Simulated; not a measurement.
# Relaxation around Ca on the Al site in Al₂O₃

Ca on the Al site in Al₂O₃, a crystal with space group R3̄c: neutral, in a supercell of 80 atoms whose total spin moment was set to 1 μB. The atoms were relaxed with PBEsol.

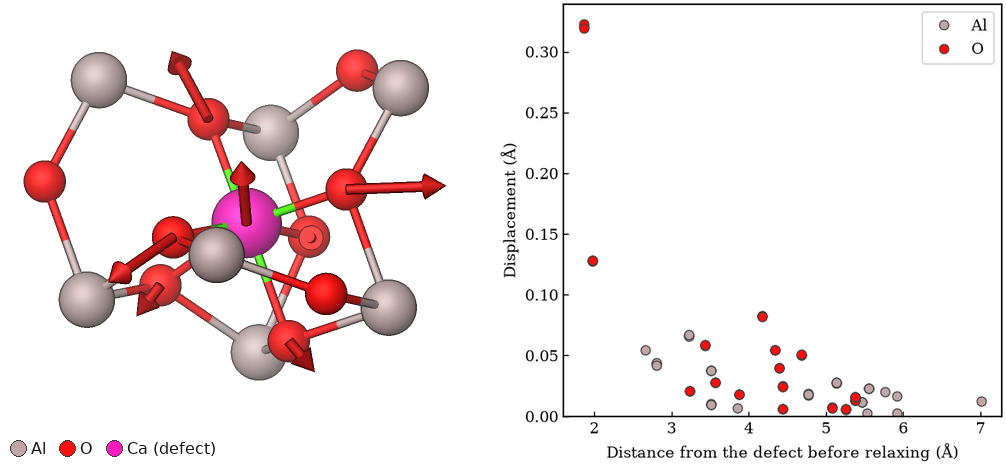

Left: the surroundings of the defect before relaxing, with arrows 5 times as long as the displacements. Right: how far each other atom moves.

The nearest neighbours of the Ca atom are six O. Their distance from it grows from 1.92 to 2.17 Å on average. Ca itself leaves the site's centre by 0.26 Å. The largest displacement of another atom is 0.32 Å; beyond 4.8 Å, half the shortest distance between a defect and its periodic image, no atom moves by more than 0.03 Å.

Cost of the run (relaxation of atoms, PBEsol, spin-polarised, CaAl31O48, 80 atoms, k-mesh 1×1×1, cutoff 420 eV): 3.2 min of wall time on 4 threads of Arm Neoverse V1, shared host.
